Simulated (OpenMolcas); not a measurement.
# Pm³⁺ among point charges: CASSCF levels and susceptibility, part 2 of 2

Aim: the splitting of the states of Pm³⁺ in the field of 8 point charges, its lowest levels with spin-orbit coupling and its magnetic susceptibility.

OpenMolcas 26.06; ANO-RCC-VDZP, DKH2, active space 4 electrons in 7 orbitals (4f), orbitals: highest spin of each parity. Surroundings: 8 point charges of -1.5 e arranged as a square antiprism (D4d), 3.07 Å from the ion, with a polar angle of 51.0° against the regular 57.3°. Earlier steps stand in the parts before.

### Step 6. State interaction with spin-orbit coupling

a.inp

```
&RASSI
NrOfJobIphs=3 33 106 31
1 2 3 4 5 6 7 8 9 10 11 12 13 14 15 16 17 18 19 20 21 22 23 24 25 26 27
28 29 30 31 32 33
1 2 3 4 5 6 7 8 9 10 11 12 13 14 15 16 17 18 19 20 21 22 23 24 25 26 27
28 29 30 31 32 33 34 35 36 37 38 39 40 41 42 43 44 45 46 47 48 49 50 51
52 53 54 55 56 57 58 59 60 61 62 63 64 65 66 67 68 69 70 71 72 73 74 75
76 77 78 79 80 81 82 83 84 85 86 87 88 89 90 91 92 93 94 95 96 97 98 99
100 101 102 103 104 105 106
1 2 3 4 5 6 7 8 9 10 11 12 13 14 15 16 17 18 19 20 21 22 23 24 25 26 27
28 29 30 31
IphNames
JOB001
JOB002
JOB003
EJob
SpinOrbit
DIPRint=1.0
SOCoupling=1000.0
Subsets=2
Property=9
'ANGMOM' 1 'ANGMOM' 2 'ANGMOM' 3 'MLTPL  1' 1 'MLTPL  1' 2 'MLTPL  1' 3
'AMFI' 1 'AMFI' 2 'AMFI' 3
SOProperty=3
'ANGMOM' 1 'ANGMOM' 2 'ANGMOM' 3
```

What it wrote:

```text
SPIN-FREE ENERGIES:
  (Shifted by EMIN (a.u.) =     -10017.1039728391)

 SF State       Relative EMIN(au)   Rel lowest level(eV)    D:o, cm**(-1)      L_eff

     1             0.0000000000        0.0000000000              0.0000         6.0
     2             0.0000610188        0.0016604056             13.3921         6.0
     3             0.0000610188        0.0016604056             13.3921         6.0
     4             0.0002274888        0.0061902860             49.9280         6.0
     5             0.0002274888        0.0061902860             49.9280         6.0
     6             0.0004525433        0.0123143310             99.3218         6.0
     7             0.0004525433        0.0123143310             99.3218         6.0
     8             0.0006675959        0.0181662104            146.5204         6.0
     9             0.0006676273        0.0181670649            146.5273         6.0
    10             0.0007692316        0.0209318587            168.8268         6.0
    11             0.0007692316        0.0209318587            168.8268         6.0
    12             0.0007956319        0.0216502459            174.6210         6.0
    13             0.0007956319        0.0216502459            174.6210         6.0
    14             0.0690401451        1.8786780557          15152.5604         3.0
    15             0.0690401451        1.8786780557          15152.5604         3.0
    16             0.0696305989        1.8947451217          15282.1500         0.0
    17             0.0698134860        1.8997217331          15322.2891         3.0
    18             0.0698134860        1.8997217331          15322.2891         3.0
    19             0.0698564181        1.9008899737          15331.7116         3.0
    20             0.0698802362        1.9015380980          15336.9391         3.0
    21             0.0698802362        1.9015380980          15336.9391         3.0
    34             0.0828837737        2.2553823788          18190.8857         7.0
    35             0.0828837737        2.2553823788          18190.8857         7.0
    36             0.0828927532        2.2556267248          18192.8565         7.0
    37             0.0828927532        2.2556267248          18192.8565         7.0
    38             0.0829383811        2.2568683238          18202.8706         7.0
    39             0.0829383811        2.2568683238          18202.8706         7.0
    40             0.0830006715        2.2585633316          18216.5418         7.0
    41             0.0830007363        2.2585650943          18216.5560         7.0
    42             0.0830633008        2.2602675598          18230.2873         7.0
    43             0.0830633008        2.2602675598          18230.2873         7.0
    44             0.0831144995        2.2616607474          18241.5241         7.0
    45             0.0831144995        2.2616607474          18241.5241         7.0
    46             0.0831473209        2.2625538630          18248.7276         7.0
    47             0.0831473209        2.2625538630          18248.7276         7.0
    48             0.0831585435        2.2628592460          18251.1907         7.0
    49             0.1053362070        2.8663442134          23118.6252         5.0
    50             0.1054492925        2.8694214270          23143.4446         5.0
    51             0.1054492925        2.8694214270          23143.4446         5.0
    52             0.1057600177        2.8778766904          23211.6409         5.0
Eigenvalues of complex Hamiltonian:
   -----------------------------------
  (Shifted by EMIN (a.u.) =     -10017.1039728391)

 SO State       Relative EMIN(au)   Rel lowest level(eV)    D:o, cm**(-1)     J-value

     1            -0.0198008567        0.0000000000              0.0000         4.0
     2            -0.0197043700        0.0026255361             21.1764         3.9
     3            -0.0197043700        0.0026255362             21.1764         3.9
     4            -0.0194598801        0.0092784462             74.8357         3.5
     5            -0.0194598801        0.0092784457             74.8357         3.5
     6            -0.0191960076        0.0164587818            132.7490         2.9
     7            -0.0191960076        0.0164587818            132.7490         2.9
     8            -0.0190940071        0.0192343553            155.1355         1.6
     9            -0.0190940009        0.0192345240            155.1369         1.6
    10            -0.0125142188        0.1982795187           1599.2322         5.0
    11            -0.0124722712        0.1994209705           1608.4386         4.9
    12            -0.0124722712        0.1994209706           1608.4386         4.9
    13            -0.0123567848        0.2025635134           1633.7849         4.6
    14            -0.0123567849        0.2025635126           1633.7849         4.6
    15            -0.0121943922        0.2069824411           1669.4260         4.1
    16            -0.0121943922        0.2069824411           1669.4260         4.1
    17            -0.0120243267        0.2116101596           1706.7510         3.3
    18            -0.0120243093        0.2116106338           1706.7549         3.3
    19            -0.0119149814        0.2145855975           1730.7496         1.8
    20            -0.0119149814        0.2145855975           1730.7496         1.8
    21            -0.0045120893        0.4160285549           3355.4966         6.0
    22            -0.0044835758        0.4168044451           3361.7546         5.9
    23            -0.0044835758        0.4168044452           3361.7546         5.9
    24            -0.0044025814        0.4190084162           3379.5308         5.7
    25            -0.0044025814        0.4190084168           3379.5308         5.7
    26            -0.0042819030        0.4222922414           3406.0166         5.3
    27            -0.0042819030        0.4222922414           3406.0166         5.3
    28            -0.0041412305        0.4261201351           3436.8907         4.6
    29            -0.0041412147        0.4261205657           3436.8941         4.6
    30            -0.0040084394        0.4297335666           3466.0350         3.7
    31            -0.0040084394        0.4297335667           3466.0350         3.7
    32            -0.0039266012        0.4319604956           3483.9964         2.0
    33            -0.0039266012        0.4319604956           3483.9964         2.0
    34             0.0040004022        0.6476652486           5223.7725         7.0
    35             0.0040269752        0.6483883362           5229.6046         6.9
    36             0.0040269752        0.6483883362           5229.6046         6.9
    37             0.0041026302        0.6504470145           5246.2090         6.7
    38             0.0041026302        0.6504470138           5246.2090         6.7
    39             0.0042157880        0.6535261931           5271.0442         6.4
    40             0.0042157880        0.6535261931           5271.0442         6.4
    41             0.0043487520        0.6571443278           5300.2264         5.8
Weights of the five most important spin-orbit-free states for each spin-orbit state.

 SO State  Total energy (au)           Spin-free states, spin, and weights
 -------------------------------------------------------------------------------------------------------
    1        -0.019801       1 2.0  0.3117    2 2.0  0.2404    3 2.0  0.2404    4 2.0  0.0938    5 2.0  0.0938
    2        -0.019704       3 2.0  0.2064    1 2.0  0.1727    4 2.0  0.1507    5 2.0  0.1507    2 2.0  0.1388
    3        -0.019704       2 2.0  0.2064    1 2.0  0.1727    4 2.0  0.1507    5 2.0  0.1507    3 2.0  0.1388
    4        -0.019460       5 2.0  0.2415    6 2.0  0.1707    7 2.0  0.1707    8 2.0  0.1336    9 2.0  0.1336
    5        -0.019460       4 2.0  0.2415    7 2.0  0.1707    6 2.0  0.1707    8 2.0  0.1336    9 2.0  0.1336
    6        -0.019196      13 2.0  0.2170   12 2.0  0.2170    8 2.0  0.1655    9 2.0  0.1655    7 2.0  0.1518
    7        -0.019196      12 2.0  0.2170   13 2.0  0.2170    8 2.0  0.1655    9 2.0  0.1655    6 2.0  0.1518
    8        -0.019094      10 2.0  0.3377   11 2.0  0.3377   13 2.0  0.1133   12 2.0  0.1133    8 2.0  0.0635
    9        -0.019094      11 2.0  0.3377   10 2.0  0.3377   12 2.0  0.1133   13 2.0  0.1133    9 2.0  0.0635
   10        -0.012514       4 2.0  0.3015    5 2.0  0.3015    2 2.0  0.1928    3 2.0  0.1928   50 1.0  0.0053
   11        -0.012472       1 2.0  0.2618    7 2.0  0.1812    6 2.0  0.1812    3 2.0  0.1352    2 2.0  0.1270
   12        -0.012472       1 2.0  0.2618    6 2.0  0.1812    7 2.0  0.1812    2 2.0  0.1352    3 2.0  0.1270
```

These steps took 82 s in all on 1 thread, shared host.

Spin-free states:

| state | degeneracy | E (cm-1) | free-ion L (%) |
| --- | --- | --- | --- |
| quintet | 1 | 0 | I (100) |
| quintet | 2 | 13 | I (100) |
| quintet | 2 | 50 | I (100) |
| quintet | 2 | 99 | I (100) |
| quintet | 2 | 147 | I (100) |
| quintet | 2 | 169 | I (100) |
| quintet | 2 | 175 | I (100) |
| quintet | 2 | 15153 | F (100) |
| quintet | 1 | 15282 | S (100) |
| quintet | 2 | 15322 | F (100) |
| quintet | 1 | 15332 | F (100) |
| quintet | 2 | 15337 | F (100) |
| triplet | 2 | 18191 | K (100) |
| triplet | 2 | 18193 | K (100) |
| triplet | 2 | 18203 | K (100) |
| triplet | 2 | 18217 | K (100) |
| triplet | 2 | 18230 | K (100) |
| triplet | 2 | 18242 | K (100) |
| triplet | 2 | 18249 | K (100) |
| triplet | 1 | 18251 | K (100) |
| triplet | 1 | 23119 | H (100) |
| triplet | 2 | 23143 | H (100) |
| triplet | 2 | 23212 | H (100) |
| triplet | 2 | 23303 | H (100) |

With spin-orbit coupling:

```csv
E (cm-1),Degeneracy,2S+1,J,abs mJ (%),g
0.0,1,5,4.00,0 (100),
21.2,2,5,4.00,1 (100),0.00 0.00 1.29
74.8,2,5,4.00,2 (100),0.00 0.00 2.54
132.7,2,5,4.00,3 (100),0.00 0.00 3.71
155.1,2,5,4.00,4 (100),0.00 0.00 4.84
1599,1,5,5.00,0 (100),
1608,2,5,5.00,1 (100),0.00 0.00 1.79
1634,2,5,5.00,2 (100),0.00 0.00 3.60
1669,2,5,5.00,3 (100),0.00 0.00 5.44
1707,2,5,5.00,4 (100),0.00 0.00 7.27
1731,2,5,5.00,5 (100),0.00 0.00 9.02
3355,1,5,6.00,0 (100),
3362,2,5,6.00,1 (100),0.00 0.00 2.12
3380,2,5,6.00,2 (100),0.00 0.00 4.26
3406,2,5,6.00,3 (100),0.00 0.00 6.41
3437,2,5,6.00,4 (100),0.00 0.00 8.58
3466,2,5,6.00,5 (100),0.00 0.00 10.74
3484,2,5,6.00,6 (100),0.00 0.00 12.86
5224,1,5,7.00,0 (100),
5230,2,5,7.00,1 (100),0.00 0.00 2.33
5246,2,5,7.00,2 (100),0.00 0.00 4.67
5271,2,5,7.00,3 (100),0.00 0.00 7.02
5300,2,5,7.00,4 (100),0.00 0.00 9.39
5329,2,5,7.00,5 (100),0.00 0.00 11.76
```

The table of states holds 24 of 94 computed; the rest, higher up, is left out. Principal g values are given for doublets only; a zero marks a field direction without first-order Zeeman splitting.

Powder χT (cm³ K/mol): 0.12 at 2 K, 0.29 at 5 K, 0.53 at 10 K, 0.72 at 20 K, 0.85 at 50 K, 0.92 at 100 K, 0.94 at 150 K, 0.96 at 200 K, 0.98 at 250 K, 1.00 at 300 K.

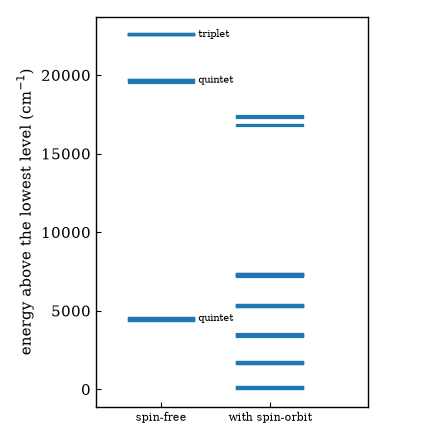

The states in the field without (left) and with (right) spin-orbit coupling.

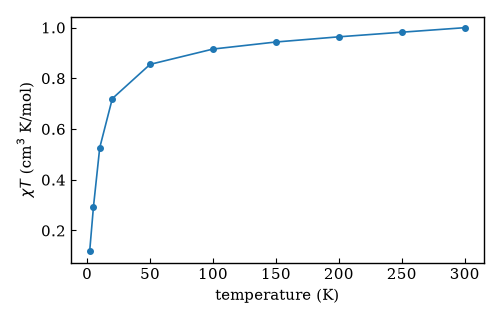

χT against temperature.

Stevens parameters of the J = 4 multiplet, 155 cm⁻¹ wide (cm⁻¹): B20 = 3.113e+00, B40 = -2.079e-02, B60 = 2.515e-05.

Orbitals of the lowest block (energies include the constant potential of the surroundings):

| shell | space | energy (hartree) | mean occupation | ⟨r²⟩ (bohr²) |
| --- | --- | --- | --- | --- |
| 1s | inactive | -1665.8961 | 2.000 | 0.000698 |
| 2s | inactive | -274.4424 | 2.000 | 0.0115 |
| 2p | inactive | -245.2282 | 6.000 | 0.00920 |
| 3s | inactive | -60.9626 | 2.000 | 0.0769 |
| 3p | inactive | -51.5347 | 6.000 | 0.0769 |
| 3d | inactive | -38.3903 | 10.000 | 0.0653 |
| 4s | inactive | -12.1903 | 2.000 | 0.396 |
| 4p | inactive | -8.9781 | 6.000 | 0.445 |
| 4d | inactive | -4.2678 | 10.000 | 0.547 |
| 4f | RAS2 |  | 4.000 | 1.01 |
| 5s | inactive | -0.8613 | 2.000 | 2.34 |
| 5p | inactive | 0.0425 | 6.000 | 2.99 |

### Step 7. What came out

This closing draws on all 2 parts.

| quantity | value |
| --- | --- |
| method | CASSCF |
| spin-free ground state | quintet, 1-fold in its orbital part |
| first state of the same spin within the active space | quintet at 13.4 cm⁻¹ |
| lowest level | 1-fold |
| next level | 21.2 cm⁻¹ |
| χT at 300 K | 1.00 cm³ K/mol |
| effective moment at 300 K | 2.83 μB |

The spin-free ground state (quintet) comes to 100 % from free-ion I terms and keeps the highest spin of the shell. The triplets, singlets rest on orbitals optimised for another spin in at least one step, which raises them against the optimised states. Not all states of the active space went into the spin-orbit step. High states of lower spin are left out of the spin-orbit mixing, and CASSCF puts spin-flip levels too high. This is an electrostatic model: the charges have no orbitals.
